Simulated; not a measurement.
# How the atoms sit in MgO₂

MgO₂ (space group R3̄m, No. 166), with a = 3.168 Å and c = 10.372 Å. Cell and atoms were relaxed with PBEsol.

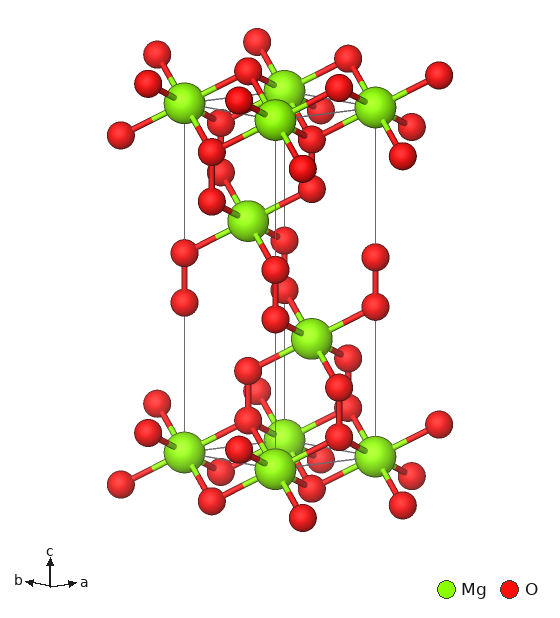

Atoms beyond the cell are drawn where they complete the neighbours of those inside.

**How many O atoms surround each Mg, and how are they arranged?** Six O, at the corners of a distorted octahedron, 2.08 Å away.

**And seen from O: to which atoms is it bound?** To three Mg and one O.

The run says nothing on whether this crystal structure is the stable one.

Run time: 8.3 s on 2 threads of Arm Neoverse V1, shared host (cell relaxation, PBEsol, MgO2, 3 atoms, k-mesh 12×12×12, cutoff 420 eV).
